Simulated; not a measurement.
# SiC splits light in two

Moissanite (SiC) in the hexagonal space group P6₃mc, a = 3.076 Å and c = 5.048 Å. The run used PBE, for independent particles, on a mesh of 6 × 6 × 4 k-points.

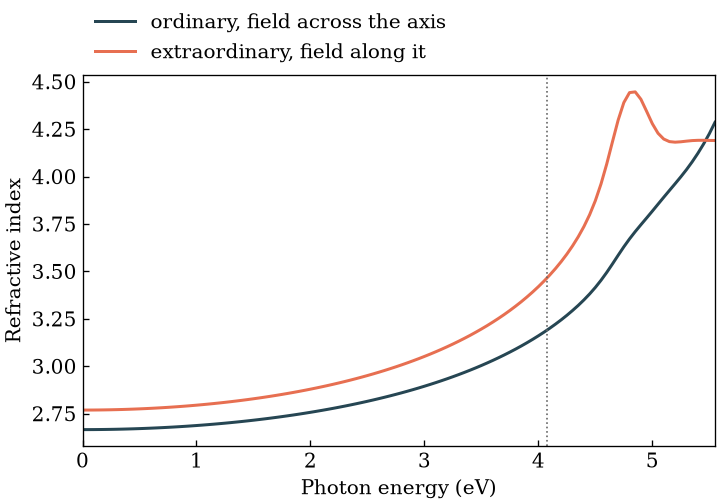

| photon energy (eV) | ordinary | extraordinary | difference |
| --- | --- | --- | --- |
| 0 | 2.666 | 2.769 | 0.103 |
| 1 | 2.687 | 2.795 | 0.108 |
| 2 | 2.757 | 2.879 | 0.122 |
| 3 | 2.895 | 3.052 | 0.157 |

In this calculation the crystal is optically positive below the gap: light polarised along the optic axis sees the higher index, and the difference far below the gap is 0.103. At 4.0 eV, just below the smallest vertical gap on the mesh of 4.08 eV, it is 0.259. The dotted line marks that gap. The run leaves out local fields, which act differently on the two directions, so the difference may come out otherwise with them.

Small bumps, above all near the onset, can be left over from the k-mesh. Excitons, which would raise the index near the gap, are left out. The smallest gap of all, 2.58 eV on the mesh, is indirect; the weak absorption that sets in there needs phonons and is missing here. PBE as a rule gives too small a gap, and with it too large a refractive index. SiC occurs in many stackings of the same layers; this is one of them.

Cost of the run (SCF and optical response, PBE, SiC, 4 atoms, k-mesh 8×8×5, cutoff 420 eV, dense mesh 6×6×4): 5.8 s of wall time on 4 threads of Arm Neoverse V2, shared host.
